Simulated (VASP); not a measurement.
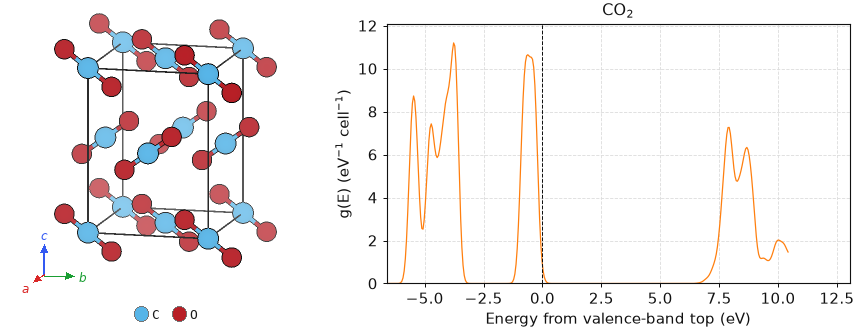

Density of states of CO2, space group Cmce (No. 64), 6 atoms in the cell, beside the structure. Computed with VASP: DFT, PBE, plane waves, PAW, 8×8×4 k mesh. Energies are counted from the top of the valence band. The curve is built from the levels of the k mesh with Gaussians 0.3 eV wide, which also blur the band edges.

There is a gap; over the k points computed it is 6.68 eV (indirect; the smallest direct gap is 7.24 eV). The upper group of valence states starts about 1.1 eV under the valence-band top, with a gap beneath it; it holds about 8 electrons a cell.

The atoms aren't at rest in this cell (largest force 1.4 eV/Å), so the relaxed material can differ. The cell is at 7 GPa in this functional.

Timing: the PBE single point behind this (6 atoms in its input) took 1.7 min of wall time on one MPI rank of Intel Xeon Platinum 8488C. Launch command: `mpirun -np 1 vasp_std`. The host was shared with other jobs.
